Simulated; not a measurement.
# H_i in CaLa₂S₄: formation energy and charge states

An H interstitial, placed at a bond centre next to S (H_i) in CaLa₂S₄ (I4̄2d), in a supercell of 56 atoms. The total energies were computed with PBEsol. Formation energies are given with chemical potentials of the pure elements. Each straight piece belongs to one charge state, whose charge is the slope; dots mark the transition levels.

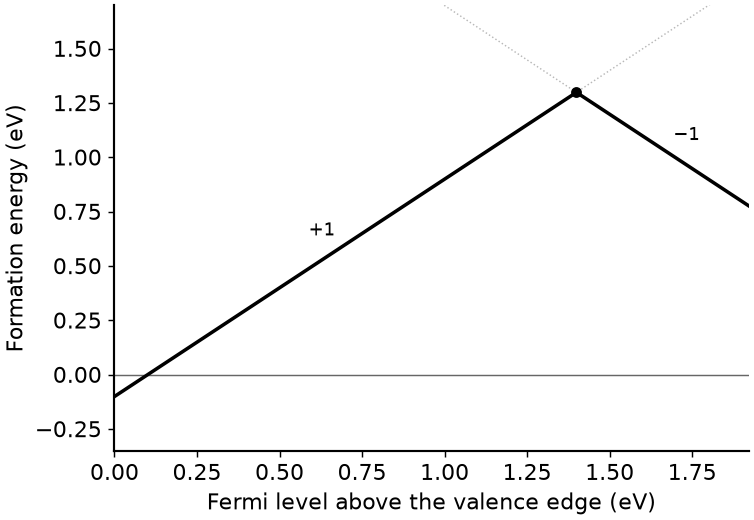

**Which charge state is the lowest with the Fermi level 1.2 eV above the valence edge, and what does the defect cost there?** +1, at 1.10 eV.

**Where is the level ε(+1/−1)?** 1.40 eV above the valence edge, which is 0.52 eV below the conduction edge.

Where a line runs below zero the crystal would take up the defect until the Fermi level has moved. Charge states from +1 to −1 were run. Only this site was run; in some charge states another one may be lower. The corrections for finite cell size reach 0.11 eV. The gap of 1.92 eV is that of PBEsol, which is as a rule too small; with a hybrid functional levels can move by several tenths of an eV too. The chemical potential of H is that of the pure element; where a compound with the host's elements holds it more firmly, the true limit is lower, which raises all these energies alike and leaves the levels alone. Whether CaLa₂S₄ takes this structure at room conditions isn't tested here.

Wall times in the study that this comes from, which may hold more runs than are used here, all on 4 threads of Arm Neoverse V2, shared host:

| run | level | formula | atoms | charge | k-mesh | cutoff | runs | wall time |
| --- | --- | --- | --- | --- | --- | --- | --- | --- |
| relaxation of atoms | PBEsol | Ca8La16HS32 | 57 | -1 | 1×1×1 | 420 eV | 1 | 3.9 min |
| relaxation of atoms | PBEsol, spin-polarised | Ca8La16HS32 | 57 | 0 | 1×1×1 | 420 eV | 1 | 8.4 min |
| relaxation of atoms | PBEsol | Ca8La16HS32 | 57 | +1 | 1×1×1 | 420 eV | 1 | 2.4 min |
| relaxation of atoms | PBEsol | CaLa2S4 | 56 | 0 | 1×1×1 | 420 eV | 1 | 1.7 min |
| SCF and bands | PBEsol | CaLa2S4 | 14 | 0 | 5×5×5 | 420 eV | 2 | 2.4 min each |
| SCF, from a saved state | PBEsol | Ca8La16HS32 | 57 | -1 | 2×2×2 | 420 eV | 1 | 2.1 min |
| SCF, from a saved state | PBEsol, spin-polarised | Ca8La16HS32 | 57 | 0 | 2×2×2 | 420 eV | 2 | 5 to 5.4 min each |
| SCF and fields at the nuclei, from a saved state | PBEsol, spin-polarised | Ca8La16HS32 | 57 | 0 | 2×2×2 | 420 eV | 1 | 6 min |
| SCF, from a saved state | PBEsol | Ca8La16HS32 | 57 | +1 | 2×2×2 | 420 eV | 1 | 2.2 min |
| SCF | PBEsol | CaLa2S4 | 56 | 0 | 2×2×2 | 420 eV | 1 | 2.7 min |
| place-levels (post-processing) | PBEsol | Ca8La16HS32 | 57 | 0 | – | – | 1 | 0.29 s |

Each time is that of one step. Some steps read the files of earlier runs, which need not all be listed here.
